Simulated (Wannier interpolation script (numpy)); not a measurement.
# How TaC turns charge current into spin current

TaC (space group Fm3̄m, No. 225); a = 4.446 Å. PBEsol with spin–orbit coupling in the unnamed code, Wannier interpolation from 5 × 5 × 5 to 100 × 100 × 100 k-points, with Fermi occupations at 300 K. σ^z_xy is the flow along x of spin along z, driven by a field along y. Values are in (ħ/e) S/cm and double in the other common unit, ħ/2e. In this cubic crystal one number holds for every such set of perpendicular axes, up to the sign.

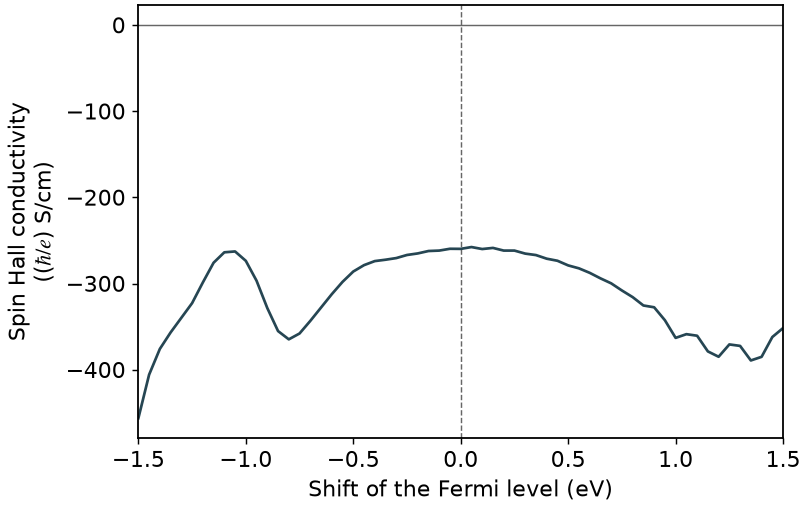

The spin Hall conductivity of the neutral crystal, at zero shift, is −260 (ħ/e) S/cm. Moving the Fermi level by 0.1 eV either way leaves it at −262 to −258 (ħ/e) S/cm. It keeps its sign over the range shown. The curve lies farthest from zero at −1.50 eV, the edge of the range, with −456 (ħ/e) S/cm. Other potentials or Wannier functions can move such values by a tenth or more. Small kinks in the curve can come from the finite mesh. The shift moves the filling alone; the bands stay those of the pure crystal. The sum holds the intrinsic contribution only, without scattering.

Unless a measurement is named, the values are calculated.

Run time: 33 s on 4 threads of Intel Xeon Platinum 8488C (Sapphire Rapids), shared host (Wannier interpolation script, sums over meshes up to 100×100×100, PBEsol, spin-orbit, TaC, 2 atoms, k-mesh 5×5×5, cutoff 420 eV). The earlier runs whose files it reads are not counted.
